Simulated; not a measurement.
# C6H14Cl2O2Zr: a spread of methods and bases

Aim: run C6H14Cl2O2Zr under a spread of inputs, and see what each costs and gives.

Program: an electronic-structure code, Gaussian basis. Level of theory: the settings change from run to run. These are calculated values, not measurements.

1 further run of the same task is left out (for a known fault of the program).

**1. The geometry**

The structure was relaxed beforehand with PBE0-D4 in a triple-zeta def2 set. Zr takes a core potential in def2 sets; no spin-orbit term is included.

SMILES `CC(C)[O][Zr]([Cl])([Cl])[O]C(C)C`, 25 atoms, charge 0, spin multiplicity 1.

Atoms are counted from 1 here; the program's logs count them from 0.

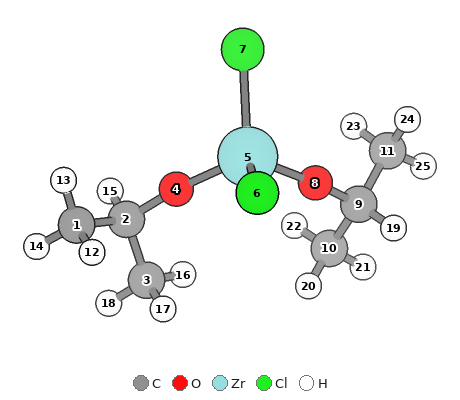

The geometry (carbon grey, oxygen red, zirconium light teal, chlorine green, hydrogen white); atoms are numbered from 1 in the order of the file.

Geometry (Å):

```xyz
25
C6H14Cl2O2Zr
C    -0.9284    2.2021   -2.9460
C    -0.7856    0.8989   -2.1875
C    -2.0532    0.5054   -1.4572
O     0.2737    1.0125   -1.2671
Zr    1.5512    1.1572    0.1138
Cl    1.4323    3.3403    1.0305
Cl    3.6958    0.6707   -0.7719
O     1.1564   -0.0952    1.4706
C     0.7397   -1.1418    2.3141
C    -0.5857   -1.6924    1.8293
C     1.8243   -2.1976    2.3743
H    -1.1837    3.0132   -2.2595
H     0.0050    2.4568   -3.4508
H    -1.7170    2.1224   -3.6976
H    -0.5133    0.1012   -2.8906
H    -1.9106   -0.4286   -0.9106
H    -2.3375    1.2855   -0.7460
H    -2.8747    0.3684   -2.1638
H     0.6041   -0.7088    3.3134
H    -1.3386   -0.9031    1.7851
H    -0.9453   -2.4733    2.5029
H    -0.4736   -2.1246    0.8312
H     1.9782   -2.6404    1.3869
H     2.7675   -1.7611    2.7065
H     1.5457   -2.9919    3.0703
```

**2. wB97M-V/def2-SVP**

Options: multiplicity 3, restricted open-shell orbitals, atoms shaken by 0.03 Å.

File in.yaml:

```yaml
crystal:
  periodic: [false, false, false]
  atoms:
    - {symbol: C, position_ang: [-0.935300, 2.125197, -2.949652]}
    - {symbol: C, position_ang: [-0.799530, 0.942450, -2.190192]}
    - {symbol: C, position_ang: [-2.084847, 0.477044, -1.431441]}
    - {symbol: O, position_ang: [0.291487, 0.992277, -1.266296]}
    - {symbol: Zr, position_ang: [1.563527, 1.157552, 0.128476]}
    - {symbol: Cl, position_ang: [1.395270, 3.362500, 0.967798]}
    - {symbol: Cl, position_ang: [3.699818, 0.719184, -0.757469]}
    - {symbol: O, position_ang: [1.198683, -0.078733, 1.461222]}
    - {symbol: C, position_ang: [0.742770, -1.115935, 2.302751]}
    - {symbol: C, position_ang: [-0.585638, -1.706080, 1.847882]}
    - {symbol: C, position_ang: [1.794126, -2.166526, 2.355028]}
    - {symbol: H, position_ang: [-1.145640, 3.012748, -2.269801]}
    - {symbol: H, position_ang: [-0.034727, 2.420713, -3.468004]}
    - {symbol: H, position_ang: [-1.755053, 2.138442, -3.669820]}
    - {symbol: H, position_ang: [-0.530713, 0.157181, -2.930462]}
    - {symbol: H, position_ang: [-1.874695, -0.413360, -0.959347]}
    - {symbol: H, position_ang: [-2.345993, 1.344450, -0.812044]}
    - {symbol: H, position_ang: [-2.837688, 0.346858, -2.224890]}
    - {symbol: H, position_ang: [0.635799, -0.704067, 3.297211]}
    - {symbol: H, position_ang: [-1.284943, -0.923024, 1.775120]}
    - {symbol: H, position_ang: [-0.918563, -2.470520, 2.526018]}
    - {symbol: H, position_ang: [-0.481696, -2.116622, 0.818508]}
    - {symbol: H, position_ang: [2.008268, -2.568112, 1.393153]}
    - {symbol: H, position_ang: [2.786682, -1.796078, 2.661068]}
    - {symbol: H, position_ang: [1.521299, -2.960680, 3.039859]}
basis:
  gaussian: {orbitals: def2-SVP}
magnetization: {spin_polarized: false, initial_magnetization: 2}
hamiltonian: {xc: {name: wB97M-V}}
output: {forces: true}
```

Started as:

```bash
dft run in.yaml --threads 11 --pin off --events-out ev --progress --plain --max-ram 120832MiB --backend cpu
```

The log of the run:

```text
Functional definition: wB97M-V
  name "wB97M-V"
  cite "Mardirossian & Head-Gordon, J. Chem. Phys. 144, 214110 (2016) doi:10.1063/1.4952647"
  cite "Becke, J. Chem. Phys. 107, 8554 (1997) doi:10.1063/1.475007"
  cite "Vydrov & Van Voorhis, J. Chem. Phys. 133, 244103 (2010) doi:10.1063/1.3521275"
  # Of w^i u^j: cxij and so on, Table III.
  parameter omega = 0.3/bohr
  parameter cx = 0.15
  parameter cx01 = 1.007
  parameter cx10 = 0.259
  parameter css00 = 0.443
  parameter css04 = -1.437
  parameter css10 = -4.535
  parameter css20 = -3.390
  parameter css43 = 4.278
  parameter cos00 = 1.000
  parameter cos10 = 1.358
  parameter cos20 = 2.924
  parameter cos21 = -8.812
  parameter cos60 = -1.390
  parameter cos61 = 9.142
  parameter b = 6.0
  parameter c = 0.01
  gx(w, u) = 1 - cx + cx01*u + cx10*w
  gss(w, u) = css00 + css04*u^4 + css10*w + css20*w^2 + css43*w^4*u^3
  gos(w, u) = cos00 + cos10*w + (cos20 + cos21*u)*w^2 + (cos60 + cos61*u)*w^6
  exchange = spin_sum(e_x_unif_sr(omega)*gx(b97_w, b97_u_x)) + cx*exact_x_sr(omega) + exact_x_lr(omega)
  correlation = spin_sum(e_c_pw_mod_same_spin*gss(b97_w, b97_u_same))
      + integral(e_c_pw_mod_opposite_spin*gos(b97_w_opposite, b97_u_opposite)) + vv10(b, c)
2498 factors; integrals over basis functions are off by at most 1.4e-3 eV
650 factors; integrals over basis functions are off by at most 6.6e-6 eV
mean field evaluation 1: about -36834.8830 eV, gradient 6.9e1 eV
mean field evaluation 2: about -36835.2291 eV, gradient 6.9e1 eV
mean field evaluation 4: about -36843.2555 eV, gradient 3.9e1 eV
mean field evaluation 8: about -36847.0626 eV, gradient 3.4e0 eV
mean field evaluation 16: about -36847.6489 eV, gradient 6.4e-1 eV
mean field evaluation 32: about -36847.6703 eV, gradient 7.7e-2 eV
mean field evaluation 64: about -36847.6582 eV, gradient 2.0e-1 eV
mean field -36847.68242684 eV, -1354.1273529300 hartree, gradient 6.5e-6 eV, S^2 2.000000; 6 other end points of the search recorded, 0 dependent functions left out
the calculation of the forces begins
reference -36847.68253142 eV, -1354.1273567735 hartree; 57, 55 occupied and 192, 194 virtual orbitals, 2498 factors
Total energy: -36847.68253142 eV, -1354.1273567735 hartree
Atom 0 at    -0.935300     2.125197    -2.949652 Å, force    -0.676752     4.842929    -0.465033 eV/Å
Atom 1 at    -0.799530     0.942450    -2.190192 Å, force     0.900989    -2.607427     2.875779 eV/Å
Atom 2 at    -2.084847     0.477044    -1.431441 Å, force     0.543045     2.776334    -2.510594 eV/Å
Atom 3 at     0.291487     0.992277    -1.266296 Å, force    -6.426690    -0.884181    -7.042820 eV/Å
Atom 4 at     1.563527     1.157552     0.128476 Å, force     5.083242     1.419078     4.616694 eV/Å
Atom 5 at     1.395270     3.362500     0.967798 Å, force    -0.317787     1.318339     0.095736 eV/Å
Atom 6 at     3.699818     0.719184    -0.757469 Å, force     1.135623    -0.180841    -0.855394 eV/Å
Atom 7 at     1.198683    -0.078733     1.461222 Å, force    -1.529480    -2.053089     1.517289 eV/Å
Atom 8 at     0.742770    -1.115935     2.302751 Å, force     0.360312     0.153829    -0.635428 eV/Å
Atom 9 at    -0.585638    -1.706080     1.847882 Å, force     1.541829    -0.065592    -1.100587 eV/Å
Atom 10 at     1.794126    -2.166526     2.355028 Å, force     1.242511    -0.028994     0.898129 eV/Å
Atom 11 at    -1.145640     3.012748    -2.269801 Å, force     0.107336    -0.785867    -0.485004 eV/Å
Atom 12 at    -0.034727     2.420713    -3.468004 Å, force     0.619175    -0.064992    -0.409722 eV/Å
Atom 13 at    -1.755053     2.138442    -3.669820 Å, force    -0.170259    -0.416658    -0.158037 eV/Å
Atom 14 at    -0.530713     0.157181    -2.930462 Å, force     0.356391    -0.736233     0.348940 eV/Å
Atom 15 at    -1.874695    -0.413360    -0.959347 Å, force     0.216968    -2.220173     1.657364 eV/Å
Atom 16 at    -2.345993     1.344450    -0.812044 Å, force    -0.276237    -0.400894     0.425035 eV/Å
Atom 17 at    -2.837688     0.346858    -2.224890 Å, force    -0.134726    -0.093089     0.320162 eV/Å
Atom 18 at     0.635799    -0.704067     3.297211 Å, force    -0.272754     0.374254     0.714122 eV/Å
Atom 19 at    -1.284943    -0.923024     1.775120 Å, force    -1.459013     1.226168     0.085528 eV/Å
Atom 20 at    -0.918563    -2.470520     2.526018 Å, force    -0.350230    -0.575695     0.453724 eV/Å
Atom 21 at    -0.481696    -2.116622     0.818508 Å, force     0.063755    -0.110155     0.398408 eV/Å
Atom 22 at     2.008268    -2.568112     1.393153 Å, force    -0.171177    -0.684450    -1.330921 eV/Å
Atom 23 at     2.786682    -1.796078     2.661068 Å, force    -0.247836     0.315876     0.310808 eV/Å
Atom 24 at     1.521299    -2.960680     3.039859 Å, force    -0.138235    -0.518476     0.275823 eV/Å
Dipole moment:    -1.546443    -0.610973    -0.871916 e Å
```

Run time: 81 s. Hardware: 11 threads of AMD EPYC 7R13, shared host; peak memory 2.6 GiB.

Largest force 9.575 eV/Å, dipole 9.02 D.

**3. BLYP/STO-3G**

Options: high accuracy.

File in.yaml:

```yaml
crystal:
  periodic: [false, false, false]
  atoms:
    - {symbol: C, position_ang: [-0.928395, 2.202114, -2.946012]}
    - {symbol: C, position_ang: [-0.785625, 0.898886, -2.187500]}
    - {symbol: C, position_ang: [-2.053239, 0.505389, -1.457164]}
    - {symbol: O, position_ang: [0.273681, 1.012539, -1.267119]}
    - {symbol: Zr, position_ang: [1.551220, 1.157211, 0.113843]}
    - {symbol: Cl, position_ang: [1.432338, 3.340329, 1.030473]}
    - {symbol: Cl, position_ang: [3.695766, 0.670675, -0.771882]}
    - {symbol: O, position_ang: [1.156441, -0.095232, 1.470634]}
    - {symbol: C, position_ang: [0.739727, -1.141838, 2.314083]}
    - {symbol: C, position_ang: [-0.585698, -1.692368, 1.829289]}
    - {symbol: C, position_ang: [1.824289, -2.197573, 2.374274]}
    - {symbol: H, position_ang: [-1.183651, 3.013210, -2.259458]}
    - {symbol: H, position_ang: [0.004991, 2.456789, -3.450786]}
    - {symbol: H, position_ang: [-1.717001, 2.122412, -3.697606]}
    - {symbol: H, position_ang: [-0.513337, 0.101179, -2.890618]}
    - {symbol: H, position_ang: [-1.910646, -0.428627, -0.910577]}
    - {symbol: H, position_ang: [-2.337468, 1.285520, -0.745990]}
    - {symbol: H, position_ang: [-2.874661, 0.368391, -2.163844]}
    - {symbol: H, position_ang: [0.604132, -0.708804, 3.313435]}
    - {symbol: H, position_ang: [-1.338601, -0.903124, 1.785077]}
    - {symbol: H, position_ang: [-0.945295, -2.473282, 2.502878]}
    - {symbol: H, position_ang: [-0.473607, -2.124599, 0.831217]}
    - {symbol: H, position_ang: [1.978210, -2.640391, 1.386899]}
    - {symbol: H, position_ang: [2.767479, -1.761069, 2.706456]}
    - {symbol: H, position_ang: [1.545651, -2.991936, 3.070295]}
basis:
  gaussian: {orbitals: STO-3G}
hamiltonian: {xc: {name: BLYP}}
accuracy: high
```

Same command.

The log of the run:

```text
Functional definition: BLYP
  name "BLYP"
  cite "Becke, Phys. Rev. A 38, 3098 (1988) doi:10.1103/PhysRevA.38.3098"
  cite "Lee, Yang & Parr, Phys. Rev. B 37, 785 (1988) doi:10.1103/PhysRevB.37.785"
  parameter beta = 0.0042
  parameter a = 0.04918
  parameter b = 0.132
  parameter c = 0.2533
  parameter d = 0.349
  exchange = b88_x(beta = beta)
  correlation = lyp_c(a = a, b = b, c = c, d = d)
2255 factors; integrals over basis functions are off by at most 4.5e-8 eV
mean field evaluation 1: about -130555.3622 eV, gradient 2.1e1 eV
mean field evaluation 2: about -130552.1477 eV, gradient 3.7e1 eV
mean field evaluation 4: about -130557.0280 eV, gradient 2.2e0 eV
mean field evaluation 8: about -130556.7821 eV, gradient 3.2e-1 eV
mean field evaluation 16: about -130556.7825 eV, gradient 1.4e-5 eV
mean field -130556.78250983 eV, -4797.8732626707 hartree, gradient 5.3e-8 eV, S^2 0.000000; 0 other end points of the search recorded, 0 dependent functions left out
reference -130556.78259086 eV, -4797.8732656485 hartree; 70, 70 occupied and 29, 29 virtual orbitals, 2255 factors
Total energy: -130556.78259086 eV, -4797.8732656485 hartree
```

Run time: 2.1 s. Hardware: 11 threads of AMD EPYC 7R13, shared host.

**4. revPBE0/cc-pVTZ-DK**

Options: unrestricted orbitals, D4 dispersion, the search for lower states set to off.

in.yaml: that of step 3 with these lines changed.

```diff
@@ -29,4 +29,5 @@
 basis:
-  gaussian: {orbitals: STO-3G}
-hamiltonian: {xc: {name: BLYP}}
-accuracy: high
+  gaussian: {orbitals: cc-pVTZ-DK}
+magnetization: {spin_polarized: true, initial_magnetization: 0}
+hamiltonian: {xc: {name: revPBE0}, dispersion: d4}
+scf: {lower_state_search: off}
```

Started as:

```bash
dft run in.yaml --threads 11 --pin off --events-out ev --progress --plain --max-ram 120832MiB --backend cuda --devices 0, --max-vram 75GiB
```

The log of the run:

```text
Functional definition: revPBE0
  name "revPBE0"
  cite "Zhang & Yang, Phys. Rev. Lett. 80, 890 (1998) doi:10.1103/PhysRevLett.80.890"
  cite "Adamo & Barone, J. Chem. Phys. 110, 6158 (1999) doi:10.1063/1.478522"
  cite "Perdew, Burke & Ernzerhof, Phys. Rev. Lett. 77, 3865 (1996) doi:10.1103/PhysRevLett.77.3865"
  parameter a = 0.25
  parameter kappa = 1.245
  parameter beta = 0.06672455060314922
  exchange = (1 - a)*pbe_x(kappa = kappa, mu = beta*pi^2/3) + a*exact_x
  correlation = pbe_c(beta = beta)
these checks for a lower state are left out or cut short: stability, starts, cluster_reference, orbital_swaps, neighbouring_geometries, increment
3510 factors; their error is unknown
mean field evaluation 1: about -133569.0814 eV, gradient 6.9e1 eV
mean field evaluation 2: about -133498.4598 eV, gradient 1.6e2 eV
mean field evaluation 4: about -133588.5216 eV, gradient 8.4e0 eV
mean field evaluation 8: about -133588.7886 eV, gradient 3.3e-1 eV
mean field evaluation 16: about -133589.1637 eV, gradient 9.2e-4 eV
mean field -133589.16368047 eV, -4909.3112152698 hartree, gradient 5.5e-6 eV, S^2 0.000000; 0 other end points of the search recorded, 0 dependent functions left out
reference -133589.16376120 eV, -4909.3112182367 hartree; 70, 70 occupied and 511, 511 virtual orbitals, 3510 factors
Total energy: -133590.64307494 eV, -4909.3655820138 hartree
Relativity: scalar
Checks for a lower state left out: stability, starts, cluster_reference, orbital_swaps, neighbouring_geometries, increment
```

It took 3.5 s on 1 × H100 with 11 threads of AMD EPYC 7R13, shared host.

⟨S²⟩ 0.000.

**5. RPA/cc-pVTZ-DK**

Options: high accuracy.

in.yaml: that of step 4 with these lines changed.

```diff
@@ -30,4 +30,4 @@
   gaussian: {orbitals: cc-pVTZ-DK}
-magnetization: {spin_polarized: true, initial_magnetization: 0}
-hamiltonian: {xc: {name: revPBE0}, dispersion: d4}
-scf: {lower_state_search: off}
+hamiltonian: {xc: {name: HF}}
+correlation: {method: rpa}
+accuracy: high
```

The command is unchanged.

The log of the run:

```text
Functional definition: HF
  name "HF"
  cite "Fock, Z. Phys. 61, 126 (1930) doi:10.1007/BF01340294"
  parent pbe
  exchange = exact_x
  correlation = 0
10580 factors; integrals over basis functions are off by at most 9.7e-8 eV
mean field evaluation 1: about -133430.0197 eV, gradient 6.5e1 eV
mean field evaluation 2: about -133430.4706 eV, gradient 6.5e1 eV
mean field evaluation 4: about -133439.9545 eV, gradient 8.8e0 eV
mean field evaluation 8: about -133440.1579 eV, gradient 4.0e-1 eV
mean field evaluation 16: about -133440.1585 eV, gradient 2.4e-8 eV
mean field -133440.15850073 eV, -4903.8353759137 hartree, gradient 2.7e-8 eV, S^2 0.000000; 0 other end points of the search recorded, 0 dependent functions left out
32 core orbitals not correlated: weight in the atoms' cores, before any rotation towards them, 1.000 or more for the frozen orbitals, at most 0.000 for the correlated occupied ones
reference -133440.15850073 eV, -4903.8353759137 hartree; 38, 38 occupied and 511, 511 virtual orbitals, 10580 factors
Total energy: -133512.33149508 eV, -4906.4876845357 hartree
Relativity: scalar
```

Run time: 20 s. Hardware: 1 × H100 with 11 threads of AMD EPYC 7R13, shared host; peak host memory 12 GiB.

**6. SPW92/cc-pVTZ-DK**

Set apart from the defaults: coordinates scaled by 1.12.

File in.yaml:

```yaml
crystal:
  periodic: [false, false, false]
  atoms:
    - {symbol: C, position_ang: [-1.039803, 2.466367, -3.299533]}
    - {symbol: C, position_ang: [-0.879900, 1.006752, -2.450000]}
    - {symbol: C, position_ang: [-2.299628, 0.566035, -1.632023]}
    - {symbol: O, position_ang: [0.306523, 1.134044, -1.419174]}
    - {symbol: Zr, position_ang: [1.737366, 1.296077, 0.127504]}
    - {symbol: Cl, position_ang: [1.604219, 3.741168, 1.154130]}
    - {symbol: Cl, position_ang: [4.139258, 0.751156, -0.864508]}
    - {symbol: O, position_ang: [1.295214, -0.106660, 1.647110]}
    - {symbol: C, position_ang: [0.828495, -1.278859, 2.591772]}
    - {symbol: C, position_ang: [-0.655982, -1.895452, 2.048804]}
    - {symbol: C, position_ang: [2.043204, -2.461282, 2.659186]}
    - {symbol: H, position_ang: [-1.325689, 3.374795, -2.530593]}
    - {symbol: H, position_ang: [0.005589, 2.751604, -3.864880]}
    - {symbol: H, position_ang: [-1.923042, 2.377102, -4.141318]}
    - {symbol: H, position_ang: [-0.574937, 0.113320, -3.237492]}
    - {symbol: H, position_ang: [-2.139923, -0.480063, -1.019846]}
    - {symbol: H, position_ang: [-2.617964, 1.439783, -0.835509]}
    - {symbol: H, position_ang: [-3.219620, 0.412598, -2.423505]}
    - {symbol: H, position_ang: [0.676628, -0.793860, 3.711048]}
    - {symbol: H, position_ang: [-1.499233, -1.011498, 1.999286]}
    - {symbol: H, position_ang: [-1.058730, -2.770076, 2.803223]}
    - {symbol: H, position_ang: [-0.530440, -2.379550, 0.930963]}
    - {symbol: H, position_ang: [2.215595, -2.957238, 1.553327]}
    - {symbol: H, position_ang: [3.099576, -1.972397, 3.031231]}
    - {symbol: H, position_ang: [1.731129, -3.350968, 3.438731]}
basis:
  gaussian: {orbitals: cc-pVTZ-DK}
hamiltonian: {xc: {name: SPW92}}
output: {forces: true}
```

Same command.

The log of the run:

```text
Functional definition: SPW92
  name "SPW92"
  cite "Dirac, Proc. Camb. Phil. Soc. 26, 376 (1930) doi:10.1017/S0305004100016108"
  cite "Slater, Phys. Rev. 81, 385 (1951) doi:10.1103/PhysRev.81.385"
  cite "Perdew & Wang, Phys. Rev. B 45, 13244 (1992) doi:10.1103/PhysRevB.45.13244"
  exchange = slater_x
  correlation = pw_c
3260 factors; their error is unknown
mean field evaluation 1: about -133272.7658 eV, gradient 1.1e2 eV
mean field evaluation 2: about -132777.6346 eV, gradient 4.3e2 eV
mean field evaluation 4: about -133285.5987 eV, gradient 9.3e1 eV
mean field evaluation 8: about -133302.2009 eV, gradient 1.6e0 eV
mean field evaluation 16: about -133302.1197 eV, gradient 6.4e-2 eV
mean field -133302.11969816 eV, -4898.7625434852 hartree, gradient 1.0e-5 eV, S^2 0.000000; 0 other end points of the search recorded, 0 dependent functions left out
the calculation of the forces begins
reference -133302.11978740 eV, -4898.7625467650 hartree; 70, 70 occupied and 511, 511 virtual orbitals, 3260 factors
Total energy: -133302.11978740 eV, -4898.7625467650 hartree
Relativity: scalar
Atom 0 at    -1.039803     2.466367    -3.299533 Å, force     0.158081    -0.269673     0.459155 eV/Å
Atom 1 at    -0.879900     1.006752    -2.450000 Å, force    -0.029053     0.251735     0.319840 eV/Å
Atom 2 at    -2.299628     0.566035    -1.632023 Å, force     0.470771     0.264250    -0.019870 eV/Å
Atom 3 at     0.306523     1.134044    -1.419174 Å, force     0.035129     0.138640     0.560109 eV/Å
Atom 4 at     1.737366     1.296077     0.127504 Å, force    -1.912031    -1.561008    -0.056611 eV/Å
Atom 5 at     1.604219     3.741168     1.154130 Å, force     0.156839    -2.497733    -1.049906 eV/Å
Atom 6 at     4.139258     0.751156    -0.864508 Å, force    -2.450513     0.575932     1.017587 eV/Å
Atom 7 at     1.295214    -0.106660     1.647110 Å, force    -0.134464    -0.030899    -0.692021 eV/Å
Atom 8 at     0.828495    -1.278859     2.591772 Å, force     0.043139    -0.079612    -0.434570 eV/Å
Atom 9 at    -0.655982    -1.895452     2.048804 Å, force     0.472705     0.224148    -0.087237 eV/Å
Atom 10 at     2.043204    -2.461282     2.659186 Å, force    -0.249345     0.403240    -0.275873 eV/Å
Atom 11 at    -1.325689     3.374795    -2.530593 Å, force     0.668609    -2.191946    -1.711291 eV/Å
Atom 12 at     0.005589     2.751604    -3.864880 Å, force    -2.397317    -0.770800     1.378389 eV/Å
Atom 13 at    -1.923042     2.377102    -4.141318 Å, force     2.012532     0.044412     1.999972 eV/Å
Atom 14 at    -0.574937     0.113320    -3.237492 Å, force    -0.559882     2.078127     1.945662 eV/Å
Atom 15 at    -2.139923    -0.480063    -1.019846 Å, force    -0.241458     2.427362    -1.443913 eV/Å
Atom 16 at    -2.617964     1.439783    -0.835509 Å, force     0.829575    -1.979230    -1.888119 eV/Å
Atom 17 at    -3.219620     0.412598    -2.423505 Å, force     2.227976     0.394767     1.706692 eV/Å
Atom 18 at     0.676628    -0.793860     3.711048 Å, force     0.407396    -0.969065    -2.705918 eV/Å
Atom 19 at    -1.499233    -1.011498     1.999286 Å, force     2.053657    -1.974294     0.141434 eV/Å
Atom 20 at    -1.058730    -2.770076     2.803223 Å, force     1.063654     2.039145    -1.654068 eV/Å
Atom 21 at    -0.530440    -2.379550     0.930963 Å, force    -0.185595     1.153210     2.595393 eV/Å
Atom 22 at     2.215595    -2.957238     1.553327 Å, force    -0.481950     1.221959     2.539930 eV/Å
Atom 23 at     3.099576    -1.972397     3.031231 Å, force    -2.532505    -1.031772    -0.871143 eV/Å
Atom 24 at     1.731129    -3.350968     3.438731 Å, force     0.574048     2.139105    -1.773624 eV/Å
Dipole moment:    -0.935915    -0.744747    -0.045361 e Å
```

Wall time 3.6 s (1 × H100 with 11 threads of AMD EPYC 7R13, shared host).

Largest force 2.903 eV/Å, dipole 5.75 D.

(Part 1 of 2 ends here.)
